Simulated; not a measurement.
## Band extrema and thermoelectric coefficients of LiF (Griceite)

How do electrons and holes move in LiF (Griceite)? Find the band edges, their curvature and the transport coefficients against doping.

Calculated with an electronic-structure code; DFT LDA, scalar-relativistic, plane waves, norm-conserving pseudopotentials.

## Step 1: The structure

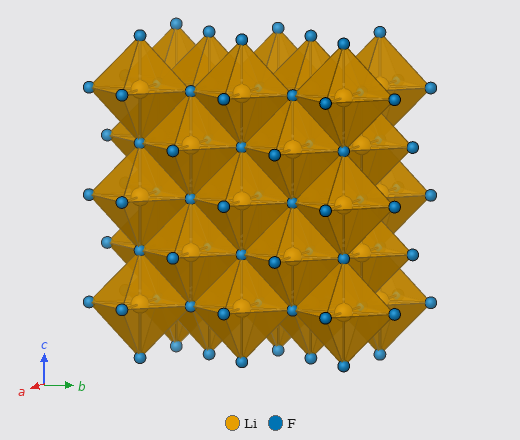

The cell as given, slightly off an axis (lithium orange, fluorine blue). 1×2×2 cells are drawn. This picture shows the conventional cell, with its axes. Some periodic images of atoms are drawn too.

## Step 2: A first look on a coarse mesh

A cheap first run: it tells metal from semiconductor and sets the mesh and the occupations of what follows.

input.yaml

```yaml
crystal:
  lattice:
    - [0.0, 2.014, 2.014]
    - [2.014, 0.0, 2.014]
    - [2.014, 2.014, 0.0]
  atoms:
    - { symbol: Li, position: [0.0, 0.0, 0.0] }
    - { symbol: F, position: [0.5, 0.5, 0.5] }
kpoints:
  mp_grid: { grid: [8, 8, 8] }
hamiltonian:
  xc: lda
  pseudopotentials: { kind: nc }
scf:
  occupations: { method: gaussian, width: 0.05 }
output:
  forces: true
  stress: true
  eigenvalues: true
```

On the command line:

```sh
> dft run input.yaml --threads 4 --pin off --max-ram 9216MiB --backend cpu --events-out ev --progress --plain --runs-dir out
```

The log of the run:

```text
Engine: dft, aarch64-unknown-linux-gnu
Pseudopotentials: kind: nc
Pseudopotential: Li, nc, valence charge 3, recommended cutoff 1006.821291 eV (normal), Li.nc.paw (PseudoDojo's, or run here from an input of PseudoDojo's)
Pseudopotential: F, nc, valence charge 7, recommended cutoff 1142.878222 eV (normal), F.nc.paw (PseudoDojo's, or run here from an input of PseudoDojo's)
Functional definition: SPW92
  exchange = slater_x
  correlation = pw_c
Crystal: 2 atoms, lattice volume = 16.338 Å³
Basis set: ecut = 1142.878222 eV, 1459 PW (Γ)
Bands: 9, of which v1, the nominal top of the filled ones, is band 5 counted from 1 (4 counted from 0)
Symmetry: 48 space group operations
Space group: Fm-3m (ITA 225), of the structure as read, at distance tolerance 2.5e-5 Å
k-points: 29 of 512
Non-local potential: Li, projectors of the file, l = 0: 2, l = 1: 2
Non-local potential: F, projectors of the file, l = 0: 2, l = 1: 2, l = 2: 1
Initial density: superposition of atomic densities (chi_scale 0.1, normalization cell, long waves kept (reshape's long-wave potential 0.00 eV rms))
Initial wavefunctions: pseudopotential atomic-orbital guess
Functional: x = slater, c = lda
SCF iter   1: F=—  HF=-866.363970 eV  |F-HF|=—  |Δ(HF+E_count)|=         —  Δρ=7.43e-2  dr2=3.92e-1  ethr=3.10e-3  ⟨swp⟩=5.2  Hψ=2004  notcnv=0
preconditioner: auto → none  [insulator: Δε(μ)=8.291 eV  Ē_g=21.627 eV  σ=0.050 eV  W_gap=1.00  n_scr=0 (ndim 8)  ℏωp=26.0 eV  f_vac=0.000  D(μ)=0.00/eV (n_scr^D=0)  ε∞_Penn≈2.4]
SCF iter   2: F=—  HF=-866.183098 eV  |F-HF|=—  |Δ(HF+E_count)|=   1.81e-1  Δρ=2.99e-2  dr2=7.44e-2  ethr=3.10e-3  ⟨swp⟩=2.0  Hψ=609  notcnv=0
SCF iter   3: F=—  HF=-866.154117 eV  |F-HF|=—  |Δ(HF+E_count)|=   2.90e-2  Δρ=1.31e-2  dr2=1.46e-2  ethr=7.44e-4  ⟨swp⟩=2.4  Hψ=519  notcnv=0
SCF iter   4: F=—  HF=-866.149217 eV  |F-HF|=—  |Δ(HF+E_count)|=   4.90e-3  Δρ=2.46e-3  dr2=1.68e-4  ethr=1.46e-4  ⟨swp⟩=2.8  Hψ=508  notcnv=0
SCF iter   5: F=—  HF=-866.149244 eV  |F-HF|=—  |Δ(HF+E_count)|=   2.63e-5  Δρ=6.33e-5  dr2=2.26e-7  ethr=1.68e-6  ⟨swp⟩=1.3  Hψ=273  notcnv=0
SCF iter   6: F=—  HF=-866.149243 eV  |F-HF|=—  |Δ(HF+E_count)|=   1.13e-7  Δρ=9.13e-6  dr2=4.23e-9  ethr=1.00e-9  ⟨swp⟩=6.4  Hψ=1358  notcnv=0
SCF iter   7: F=-866.149243 eV  HF=-866.149243 eV  |F-HF|=1.23e-11  |Δ(HF+E_count)|=   1.09e-9  Δρ=1.20e-6  dr2=4.00e-11  ethr=4.23e-11  ⟨swp⟩=1.1  Hψ=755  notcnv=0
SCF 1 converged in 7 iterations: F = -866.149243 eV  dr2 = 4.00e-11
SCF converged after 7 iterations
Free energy (F): -866.149243 eV
Harris-Foulkes:  -866.149243 eV  (|F-HF|=1.23e-11)
Internal energy: -866.149243 eV  (E = F + TS)
E sigma→0 (E₀):  -866.149243 eV
Fermi energy:    4.933044 eV
--- Per-component energies (eV) ---
  E_band       = -119.454863
  E_kinetic    = 581.230094
  E_local      = -725.394464  (includes V_loc(G=0)·N_el)
  E_nonlocal   = -196.472878
  E_hartree    = 223.615757
  E_xc         = -191.998065
  E_vxc        = -226.049178  (∫ρ·V_xc dr)
  E_ewald      = -557.129686
  E_smearing   = -0.000000  (= −TS)
  E_closure    = 0.000000  (closes the sum)
  Σ components = -866.149243   (vs F -866.149243, Δ=0.00e0)
--- Forces (eV/Å), atoms counted from 1 ---
  atom   1  Li    -0.00000000     0.00000000    -0.00000000
  atom   2  F      0.00000000    -0.00000000    -0.00000000
  max |Σ_I F_I| component: 6.25e-29 eV/Å
--- Stress (GPa, compression-positive) ---
       -6.640796       0.000000      -0.000000
        0.000000      -6.640796      -0.000000
        0.000000      -0.000000      -6.640796
  P = ⅓ Tr σ = -6.6408 GPa (-66.408 kbar)
--- Band table (eV; the first three rows and the last of 29) ---
  k-point 0: bands = ["-39.1795", "-19.0085", "0.5007", "0.5007", "0.5007", "9.3650", "23.9981", "23.9981", "23.9981"]
  k-point 1: bands = ["-39.1695", "-18.9479", "0.0583", "0.4653", "0.4653", "9.7922", "20.6942", "22.4053", "22.4053"]
  k-point 2: bands = ["-39.1452", "-18.7957", "-0.8906", "0.3826", "0.3826", "10.5741", "18.0643", "20.6277", "20.6277"]
  k-point 28: bands = ["-39.0919", "-18.3088", "-1.6355", "-1.6355", "-0.3042", "15.1702", "15.1702", "17.5560", "19.4546"]
```

Wall time 0.67 s (4 threads of Arm Neoverse N1, shared host); peak memory 0.25 GiB; 2.1 s of CPU time.

The column dr2 measures how far the density is from self-consistency, as an energy; F and HF (Harris–Foulkes) agree once it is small.

This step gave:

- free energy: -866.1492 eV
- pressure: -6.641 GPa
- energy per atom: -433.0746 eV
- volume per atom: 8.169 Å³
- VBM k: 0, 0, 0
- CBM k: 0, 0, 0
- gap on the ground-state mesh: 8.864 eV
- direct gap on the ground-state mesh: 8.864 eV

The cell starts stretched (-6.6 GPa), and the mesh shows a gap of 8.86 eV.

## Step 3: The cell as tabulated

The cell keeps its given size, so that the results do not carry the functional's error in volume. Symmetry or small forces leave the ions in place.

input.yaml, the sections that differ from step 2:

```yaml
kpoints:
  mp_grid: { grid: [10, 10, 10] }
scf:
  occupations: { method: gaussian, width: 0.02 }
output:
  forces: true
  stress: true
  eigenvalues: true
  populations: true
# crystal, hamiltonian: as in step 2
```

The log of the run:

```text
[...]
Crystal: 2 atoms, lattice volume = 16.338 Å³
Basis set: ecut = 1142.878222 eV, 1459 PW (Γ)
Bands: 9, of which v1, the nominal top of the filled ones, is band 5 counted from 1 (4 counted from 0)
Symmetry: 48 space group operations
[...]
k-points: 47 of 1000
[...]
SCF iter   1: F=—  HF=-866.363978 eV  |F-HF|=—  |Δ(HF+E_count)|=         —  Δρ=7.43e-2  dr2=3.92e-1  ethr=3.10e-3  ⟨swp⟩=5.0  Hψ=3327  notcnv=0
[...]
SCF iter   7: F=-866.149244 eV  HF=-866.149244 eV  |F-HF|=1.26e-11  |Δ(HF+E_count)|=   1.02e-9  Δρ=1.21e-6  dr2=4.05e-11  ethr=4.33e-11  ⟨swp⟩=1.0  Hψ=1223  notcnv=0
SCF 1 converged in 7 iterations: F = -866.149244 eV  dr2 = 4.05e-11
SCF converged after 7 iterations
Free energy (F): -866.149244 eV
[...]
Internal energy: -866.149244 eV  (E = F + TS)
E sigma→0 (E₀):  -866.149244 eV
Fermi energy:    4.932914 eV
[...]
--- Stress (GPa, compression-positive) ---
       -6.640801       0.000000       0.000000
       -0.000000      -6.640801      -0.000000
        0.000000       0.000000      -6.640801
  P = ⅓ Tr σ = -6.6408 GPa (-66.408 kbar)
--- Band table (eV; the first three rows and the last of 47) ---
[...]
--- Löwdin populations: 2 sites ---
  site symbol       q [e]
     0     Li      2.2251
     1      F      7.7127
  spilling = 0.006220 (of n_electrons = 10.000000)
```

The job ended after 1.1 s (4 threads; peak memory 0.28 GiB; 4 s of CPU time).

At this level the gap is 8.86 eV on the k-mesh of the self-consistent run, which can miss the band edges.

## Step 4: Band mesh and path

A mesh of 22×22×22 points at fixed density shows where the extrema lie and feeds the interpolation.

input.yaml, the sections that differ from step 3:

```yaml
kpoints:
  mp_grid: { grid: [10, 10, 10] }
  band_path:
    path:
      - [[0.0, 0.0, 0.0], [0.5, 0.0, 0.5], [0.625, 0.25, 0.625]]
      - [[0.375, 0.375, 0.75], [0.0, 0.0, 0.0], [0.5, 0.5, 0.5], [0.5, 0.25, 0.75], [0.5, 0.0, 0.5]]
    npoints: 8
scf:
  occupations: { method: gaussian, width: 0.01 }
  n_extra_bands: 8
output:
  eigenvalues: true
  boltztrap: { nscf_kmesh: [22, 22, 22] }
checkpoint:
  read: start.run
  write: ck
  compress: false
  write_wavefunctions: false
  write_every: 100000
# crystal, hamiltonian: as in step 3
```

The log of the run:

```text
[...]
Crystal: 2 atoms, lattice volume = 16.338 Å³
Basis set: ecut = 1142.878222 eV, 1459 PW (Γ)
Bands: 13, of which v1, the nominal top of the filled ones, is band 5 counted from 1 (4 counted from 0)
Symmetry: 48 space group operations
[...]
k-points: 47 of 1000
[...]
Stability of the state it starts from, as read at its close in the unpolarized treatment: not read negative (Ritz values of 1 − χ₀K, real part plus size of imaginary part, from 0.99 to 1.1, by its mixing steps under the symmetry group of the SCF that read it)
[...]
iter 1 solved again at ethr=1.24e-9 eV; its pass at ethr=3.10e-3 eV (dr2=1.24e-7 eV) is discarded
[...]
SCF iter   2: F=-866.149244 eV  HF=-866.149244 eV  |F-HF|=1.82e-12  |Δ(HF+E_count)|=  1.40e-10  Δρ=6.21e-7  dr2=8.50e-12  ethr=1.00e-12  ⟨swp⟩=4.1  Hψ=1733  notcnv=0
SCF 1 converged in 2 iterations: F = -866.149244 eV  dr2 = 8.50e-12
NSCF: frozen V_eff on 50 k-points
[...]
SCF converged after 2 iterations
Free energy (F): -866.149244 eV
[...]
Internal energy: -866.149244 eV  (E = F + TS)
E sigma→0 (E₀):  -866.149244 eV
Fermi energy:    4.932892 eV
[...]
--- Band table (eV; the first three rows and the last of 47) ---
  k-point 0: bands = [... 1 lower, -19.0085, 0.5007, 0.5007, 0.5007, 9.3650, 23.9981, 23.9981, 23.9981, ... 4 higher]
  k-point 1: bands = [... 1 lower, -18.9691, 0.2081, 0.4776, 0.4776, 9.6503, 21.3864, 22.7837, 22.7837, ... 4 higher]
  k-point 2: bands = [... 1 lower, -18.8632, -0.4927, 0.4183, 0.4183, 10.2778, 18.9285, 21.2951, 21.2951, ... 4 higher]
  k-point 46: bands = [... 1 lower, -18.3059, -1.9450, -1.3110, -0.3254, 15.0487, 15.3668, 17.5735, 19.5243, ... 4 higher]
```

The job ended after 4.7 s (4 threads; peak memory 0.35 GiB).

The electronic bands at the labelled points (eV, zero at the Fermi level of the run; v1 is the highest filled band, c1 the lowest empty one):

| point | v3 | v2 | v1 | c1 |
| --- | --- | --- | --- | --- |
| Γ | -4.43 | -4.43 | -4.43 | 4.43 |
| X | -7.52 | -5.46 | -5.46 | 10.00 |
| U | -7.00 | -6.03 | -5.18 | 9.68 |
| jump to K | -7.00 | -6.03 | -5.18 | 9.68 |
| Γ | -4.43 | -4.43 | -4.43 | 4.43 |
| L | -6.99 | -4.66 | -4.66 | 6.00 |
| W | -6.57 | -6.57 | -5.24 | 10.24 |
| X | -7.52 | -5.46 | -5.46 | 10.00 |

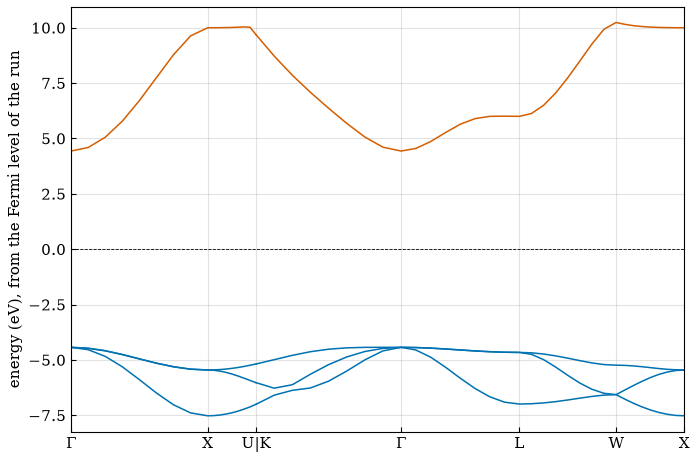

Electronic bands along the path; lines of filled and empty bands in two colours.

The path shows a nearly direct (within 0.01 eV) gap of 8.86 eV (valence top between K and Γ, conduction bottom at Γ).

## Step 5: Search between mesh points

An extremum need not lie on a mesh point. Small steps around each candidate give slope and curvature, and a Newton step moves towards the true extremum.

input.yaml, the sections that differ from step 4:

```yaml
kpoints:
  mp_grid: { grid: [10, 10, 10] }
output:
  eigenvalues: true
  eigenstates:
    kpoints:
      - [0.0, 0.045454545, -0.045454545]
      - [0.0, 0.065136941, -0.02577215]
      - [0.019682396, 0.045454545, -0.02577215]
      - [0.019682396, 0.065136941, -0.045454545]
      - [0.013917555, 0.059372101, -0.017619435]
      - [-0.013917555, 0.059372101, -0.045454545]
      - [0.013917555, 0.073289656, -0.03153699]
      - [-0.013917555, 0.045454545, -0.03153699]
      - [0.027835111, 0.059372101, -0.03153699]
      - [0.0, 0.03153699, -0.03153699]
      - [0.0, 0.02577215, -0.065136941]
      - [-0.019682396, 0.045454545, -0.065136941]
      - [-0.019682396, 0.02577215, -0.045454545]
      - [-0.013917555, 0.03153699, -0.073289656]
      - [0.013917555, 0.03153699, -0.045454545]
      - [-0.013917555, 0.017619435, -0.059372101]
      - [0.013917555, 0.045454545, -0.059372101]
      - [-0.027835111, 0.03153699, -0.059372101]
      - [0.0, 0.059372101, -0.059372101]
# crystal, hamiltonian, scf, checkpoint: as in step 4
```

The log of the run:

```text
[...]
Crystal: 2 atoms, lattice volume = 16.338 Å³
Basis set: ecut = 1142.878222 eV, 1459 PW (Γ)
Bands: 13, of which v1, the nominal top of the filled ones, is band 5 counted from 1 (4 counted from 0)
Symmetry: 48 space group operations
[...]
k-points: 47 of 1000
[...]
SCF iter   2: F=-866.149244 eV  HF=-866.149244 eV  |F-HF|=1.82e-12  |Δ(HF+E_count)|=  1.40e-10  Δρ=6.21e-7  dr2=8.50e-12  ethr=1.00e-12  ⟨swp⟩=4.1  Hψ=1733  notcnv=0
SCF 1 converged in 2 iterations: F = -866.149244 eV  dr2 = 8.50e-12
[...]
SCF converged after 2 iterations
Free energy (F): -866.149244 eV
[...]
Internal energy: -866.149244 eV  (E = F + TS)
E sigma→0 (E₀):  -866.149244 eV
Fermi energy:    4.932892 eV
[...]
--- Band table (eV; the first three rows and the last of 47) ---
  k-point 0: bands = [... 1 lower, -19.0085, 0.5007, 0.5007, 0.5007, 9.3650, 23.9981, 23.9981, 23.9981, ... 4 higher]
  k-point 1: bands = [... 1 lower, -18.9691, 0.2081, 0.4776, 0.4776, 9.6503, 21.3864, 22.7837, 22.7837, ... 4 higher]
  k-point 2: bands = [... 1 lower, -18.8632, -0.4927, 0.4183, 0.4183, 10.2778, 18.9285, 21.2951, 21.2951, ... 4 higher]
  k-point 46: bands = [... 1 lower, -18.3059, -1.9450, -1.3110, -0.3254, 15.0487, 15.3668, 17.5735, 19.5243, ... 4 higher]
```

It took 1.2 s on 4 threads; peak memory 0.27 GiB.

## Step 6: Locating the extrema

input.yaml, the sections that differ from step 5:

```yaml
output:
  eigenvalues: true
  eigenstates:
    kpoints:
      - [0.0, 0.050496889, -0.050496889]
      - [0.0, 0.057057688, -0.043936091]
      - [0.006560799, 0.050496889, -0.043936091]
      - [0.006560799, 0.057057688, -0.050496889]
      - [0.004639185, 0.055136074, -0.041218519]
      - [-0.004639185, 0.055136074, -0.050496889]
      - [0.004639185, 0.059775259, -0.045857704]
      - [-0.004639185, 0.050496889, -0.045857704]
      - [0.00927837, 0.055136074, -0.045857704]
      - [0.0, 0.045857704, -0.045857704]
      - [0.0, 0.043936091, -0.057057688]
      - [-0.006560799, 0.050496889, -0.057057688]
      - [-0.006560799, 0.043936091, -0.050496889]
      - [-0.004639185, 0.045857704, -0.059775259]
      - [0.004639185, 0.045857704, -0.050496889]
      - [-0.004639185, 0.041218519, -0.055136074]
      - [0.004639185, 0.050496889, -0.055136074]
      - [-0.00927837, 0.045857704, -0.055136074]
      - [0.0, 0.055136074, -0.055136074]
# crystal, kpoints, hamiltonian, scf, checkpoint: as in step 5
```

The log of the run:

```text
[...]
Crystal: 2 atoms, lattice volume = 16.338 Å³
Basis set: ecut = 1142.878222 eV, 1459 PW (Γ)
Bands: 13, of which v1, the nominal top of the filled ones, is band 5 counted from 1 (4 counted from 0)
Symmetry: 48 space group operations
[...]
k-points: 47 of 1000
[...]
--- Band table (eV; the first three rows and the last of 47) ---
  k-point 0: bands = [... 1 lower, -19.0085, 0.5007, 0.5007, 0.5007, 9.3650, 23.9981, 23.9981, 23.9981, ... 4 higher]
  k-point 1: bands = [... 1 lower, -18.9691, 0.2081, 0.4776, 0.4776, 9.6503, 21.3864, 22.7837, 22.7837, ... 4 higher]
  k-point 2: bands = [... 1 lower, -18.8632, -0.4927, 0.4183, 0.4183, 10.2778, 18.9285, 21.2951, 21.2951, ... 4 higher]
  k-point 46: bands = [... 1 lower, -18.3059, -1.9450, -1.3110, -0.3254, 15.0487, 15.3668, 17.5735, 19.5243, ... 4 higher]
[key lines of the parts left out:]
SCF converged after 2 iterations
Free energy (F): -866.149244 eV
Fermi energy:    4.932892 eV
```

It took 1.2 s on 4 threads; peak memory 0.27 GiB.

## Step 7: Curvature at the band edges

The curvature is taken from levels at small steps around each extremum, in 13 directions and at two step lengths.

input.yaml, the sections that differ from step 6:

```yaml
output:
  eigenvalues: true
  eigenstates:
    kpoints:
      - [0.0, 0.0, 0.0]
      - [0.0, 0.002564304, 0.002564304]
      - [0.002564304, 0.0, 0.002564304]
      - [0.002564304, 0.002564304, 0.0]
      - [0.001813237, 0.001813237, 0.003626474]
      - [-0.001813237, 0.001813237, 0.0]
      - [0.001813237, 0.003626474, 0.001813237]
      - [-0.001813237, 0.0, 0.001813237]
      [... 98 more points cut here ...]
# crystal, kpoints, hamiltonian, scf, checkpoint: as in step 6
```

The log of the run:

```text
[...]
Crystal: 2 atoms, lattice volume = 16.338 Å³
Basis set: ecut = 1142.878222 eV, 1459 PW (Γ)
Bands: 13, of which v1, the nominal top of the filled ones, is band 5 counted from 1 (4 counted from 0)
Symmetry: 48 space group operations
[...]
k-points: 47 of 1000
[...]
SCF iter   2: F=-866.149244 eV  HF=-866.149244 eV  |F-HF|=1.82e-12  |Δ(HF+E_count)|=  1.40e-10  Δρ=6.21e-7  dr2=8.50e-12  ethr=1.00e-12  ⟨swp⟩=4.1  Hψ=1733  notcnv=0
SCF 1 converged in 2 iterations: F = -866.149244 eV  dr2 = 8.50e-12
[...]
SCF converged after 2 iterations
Free energy (F): -866.149244 eV
[...]
Internal energy: -866.149244 eV  (E = F + TS)
E sigma→0 (E₀):  -866.149244 eV
Fermi energy:    4.932892 eV
[...]
--- Band table (eV; the first three rows and the last of 47) ---
  k-point 0: bands = [... 1 lower, -19.0085, 0.5007, 0.5007, 0.5007, 9.3650, 23.9981, 23.9981, 23.9981, ... 4 higher]
  k-point 1: bands = [... 1 lower, -18.9691, 0.2081, 0.4776, 0.4776, 9.6503, 21.3864, 22.7837, 22.7837, ... 4 higher]
  k-point 2: bands = [... 1 lower, -18.8632, -0.4927, 0.4183, 0.4183, 10.2778, 18.9285, 21.2951, 21.2951, ... 4 higher]
  k-point 46: bands = [... 1 lower, -18.3059, -1.9450, -1.3110, -0.3254, 15.0487, 15.3668, 17.5735, 19.5243, ... 4 higher]
```

The job ended after 2 s (4 threads; peak memory 0.27 GiB; 7.4 s of CPU time).

Numbers from this step:

```yaml
gap: 8.863 eV
least_direct_gap_at_the_extrema: 8.864 eV
```

Principal masses from central differences at 0.008 and 0.03 1/Å; none where several bands meet, where no mass tensor could be fitted or where the gap at the point is too small for a parabola. Band extrema:

| band | point | k1 | k2 | k3 | valleys in the zone | degeneracy | E - E_VBM (eV) | direct gap there (eV) | m1 (m_e) | m2 (m_e) | m3 (m_e) | DOS mass of one valley (m_e) | conductivity mass (m_e) | non-parabolicity (1/eV) |
| --- | --- | --- | --- | --- | --- | --- | --- | --- | --- | --- | --- | --- | --- | --- |
| conduction | Γ | 0 | 0 | 0 | 1 | 1 | 8.863 | 8.864 | 0.903 | 0.903 | 0.903 | 0.903 | 0.903 | - |
| valence | Γ-K 0.15 | 0 | 0.0556 | -0.0556 | 12 | 1 | 0 | 9.105 | 1.19 | 3.8 | 62.5 | 6.56 | 2.68 | - |

Cartesian directions of the cell. Directional masses, by row:

| band | point | branch from the edge | offset from the edge (eV) | m along 100 (m_e) | m along 010 (m_e) | m along 001 (m_e) | m along 110 (m_e) | m along 101 (m_e) | m along 011 (m_e) | m along 111 (m_e) |
| --- | --- | --- | --- | --- | --- | --- | --- | --- | --- | --- |
| conduction | Γ | 1 | 0 | 0.902 | 0.902 | 0.902 | 0.903 | 0.903 | 0.903 | 0.903 |
| valence | Γ-K 0.15 | 1 | 0 | 3.78 | 2.33 | 2.33 | 2.89 | 2.89 | 1.19 | 1.54 |
| valence | Γ-K 0.15 | 2 | 0.0673 | - | 3.63 | 3.63 | - | - | 3.96 | - |

Band alignment, in eV, zero at the valence-band maximum:

|  | energy (eV) |
| --- | --- |
| conduction Γ | 8.86 |
| valence Γ-K 0.15 | 0.00 |
| valence Γ-K 0.15 | -0.07 |

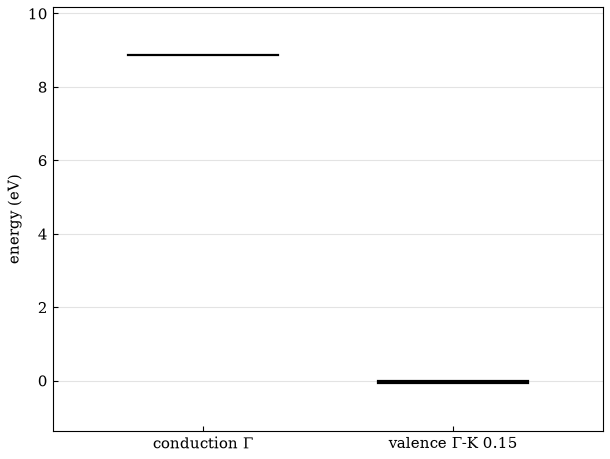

Band alignment.

The refined gap is 8.863 eV, within a few meV of the value on the ground-state mesh.

[end of part 1 of 2]

[Launcher and loader lines and one remark on files are left out of these logs.]

[Logs are printed without paths, hosts, clocks, repeated set-up lines and the standing remarks that a program may print on its own settings, such as how far it seeks lower states.]

[Hosts, paths, dates, database ids (printed as entryN), source tags and the programs' standing remarks are cut or masked in the printed files.]
